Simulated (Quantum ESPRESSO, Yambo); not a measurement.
Related calculations, starting from CaF2 (Fluorite).

It takes space group Fm-3m (No. 225, cubic). Conventional cell: a = 5.462 Å, b = 5.462 Å, c = 5.462 Å, α = 90.00°, β = 90.00°, γ = 90.00°. Nearest to Ca lie 8 F at 2.37 Å. Nearest to F lie 4 Ca at 2.37 Å. Farther neighbours and most contacts between anions are not listed.

```cif
data_structure
_symmetry_space_group_name_H-M 'P 1'
_symmetry_Int_Tables_number 1
_cell_length_a 3.8622
_cell_length_b 3.8622
_cell_length_c 3.8622
_cell_angle_alpha 60.000
_cell_angle_beta 60.000
_cell_angle_gamma 60.000
_cell_volume 40.74
loop_
_atom_site_label
_atom_site_type_symbol
_atom_site_fract_x
_atom_site_fract_y
_atom_site_fract_z
_atom_site_occupancy
Ca1 Ca 0.00000 0.00000 0.00000 1
F2 F 0.25000 0.25000 0.25000 1
F3 F 0.75000 0.75000 0.75000 1
```

The cell and positions come from the Crystallography Open Database and are kept as given unless a step says otherwise.

G0W0 on PBE (4×4×4 mesh, Godby-Needs plasmon pole) with the bands raised and the other setting held. Program: Yambo 5.3.0.

```tsv
run	1000 / bands	G0W0 gap (eV)
492 bands, screening to 210.9 eV	2.033	10.470
355 bands, screening to 210.9 eV	2.817	10.440
235 bands, screening to 210.9 eV	4.255	10.382
72 bands, screening to 210.9 eV	13.89	10.207
39 bands, screening to 210.9 eV	25.64	10.304
```

Question: Fit the values against 1000 / bands by a straight line and predict the withheld run, 133 bands, screening to 210.9 eV (1000 / bands = 7.519). How good is the prediction?

Least squares: the means are x = 9.727 and y = 10.361 eV; Σ(x − x̄)(y − ȳ) = -3.035 and Σ(x − x̄)² = 407.5, so the slope is -0.007449.

G0W0: 10.433 −0.00745 x eV, with an r.m.s. residual of 0.067 eV. It predicts 10.377 eV; the run gave 10.278 eV, a miss of −0.099 eV, 38 % of the range of the series. The form is too simple for this series: the cheapest rung is not yet where the law holds.

With all rows in place the slope between neighbours lies between -0.04013 and +0.008268, so the series is no line and its intercept is not to be trusted.

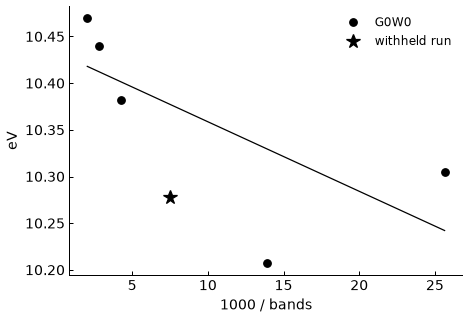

The fit and the withheld run.

Bands and cutoff are coupled, so one setting never gives the basis limit.

Limits: not at the basis limit; coarse k mesh.

Measured cost of this study's runs, whether or not they are used above (PBE, CaF2, 3 atoms, cutoff 72 Ry), all on 4 MPI ranks of Arm Neoverse V1, shared host:

| program | run | k-mesh | bands | wall time |
| --- | --- | --- | --- | --- |
| Quantum ESPRESSO's pw.x | SCF | 6×6×6 | – | 4.6 s |
| Quantum ESPRESSO's pw.x | states at fixed density | 4×4×4 | 492 | 71 s |

Each time is that of one step. Some steps read the files of earlier runs, which need not all be listed here.

[Paths, hosts, dates, memory and timing lines, banners, echoed tables and standing remarks are left out of the program output.]

[Logs are printed without paths, hosts, clocks, repeated set-up lines and the standing remarks that a program may print on its own settings, such as how far it seeks lower states.]

[Runs of the session that timed out or met a known fault of the program may be left out.]

[Hosts, paths, dates, database ids (printed as entryN), source tags and the programs' standing remarks are cut or masked in the printed files.]

[This study's Quantum ESPRESSO runs used version 7.5.]
